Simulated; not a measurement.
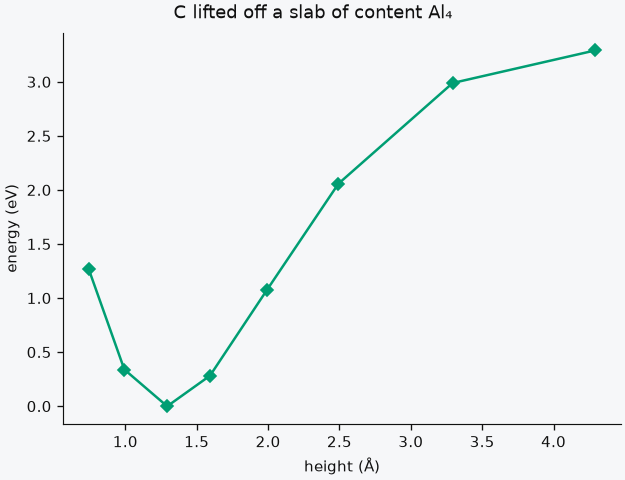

The picture above shows the energy against height for C lifted off a slab of content Al₄.

The given structure:
```xyz
5
Lattice="2.8394 0.0000 0.0000 0.0000 2.8394 0.0000 0.0000 0.0000 25.0233" Properties=species:S:1:pos:R:3 pbc="T T T"
Al    1.4197    1.4197    8.4999
Al    0.0000    0.0000   10.5078
Al    1.4197    1.4197   12.5927
Al    0.0000    0.0000   14.6506
C     0.9465    0.9465   15.9438
```

Calculation: energy and normal force of an adatom against its height over the highest atom of the given rigid slab, above the lowest point of a coarse grid of places, energies count from that point, plane waves with PAW datasets, Γ-centred k mesh. Level: PBEsol, no spin polarisation.

wave cutoff 420 eV; k mesh 10×10×1; occupations Gaussian; smearing width 0.1 eV; boundary dipole corrected; adsorbate C.

From this curve and the settings, what does the calculation give for the force along normal at the same points?

The force along normal goes from 4.947 eV/Å at height 0.743 Å to −0.118 eV/Å at 4.293 Å, not monotonically, with a low of −2.092 eV/Å at 1.993 Å, and changes sign near 1.3 Å.

```tsv
height (Å)	force along normal (eV/Å)
0.743	4.947
0.993	2.458
1.293	0.020
1.593	-1.656
1.993	-2.092
2.493	-1.780
3.293	-0.624
4.293	-0.118
```

Keep in mind: without spin the lifted atom lies too high.

Wall-clock times with 5 atoms in the input: PBEsol single point (6 runs), 6.7 to 9.9 s each; PBEsol relaxation, 41 s. They ran on one thread (processor not recorded). This isn't a like-for-like benchmark. The program was a development build.
